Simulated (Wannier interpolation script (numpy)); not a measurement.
# InBi: spin Hall effect against filling

InBi (space group F4̄3m, No. 216), with a = 6.767 Å. PBE with spin–orbit coupling in the unnamed code, Wannier interpolation from 4 × 4 × 4 to 80 × 80 × 80 k-points, with Fermi occupations at 300 K. Here σ^z_xy means spin along z carried along x by a field along y, in units of (ħ/e) S/cm; papers that use ħ/2e print twice the number. In this cubic crystal one number holds for every such set of perpendicular axes, up to the sign.

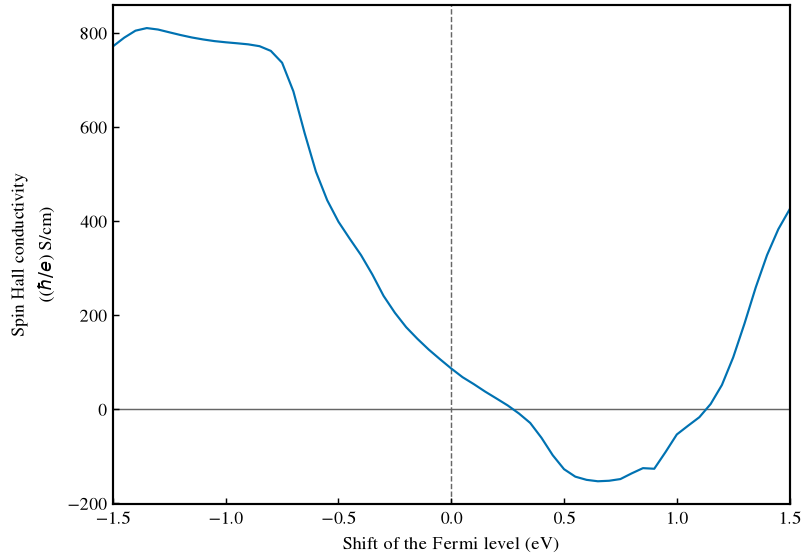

At the Fermi level the spin Hall conductivity is 86 (ħ/e) S/cm. It is sensitive to the filling: within 0.1 eV to either side it ranges from 53 to 126 (ħ/e) S/cm. The sign changes at about +0.25 and +1.15 eV. The curve lies farthest from zero at −1.35 eV, with 810 (ħ/e) S/cm. Other potentials or Wannier functions can move such values by a tenth or more. The shift moves the filling alone; the bands stay those of the pure crystal. This is the intrinsic part alone; skew scattering and side jump are left out. The structure is taken as given: this run doesn't tell whether it is the form that the compound takes at room conditions.

Unless a measurement is named, the values are calculated.

Measured cost: 7.6 s on 4 threads of Intel Xeon Platinum 8375C at 2.90GHz (Ice Lake), shared host (Wannier interpolation script, sums over meshes up to 80×80×80, PBE, spin-orbit, InBi, 2 atoms, k-mesh 4×4×4, cutoff 420 eV). The earlier runs whose files it reads are not counted.
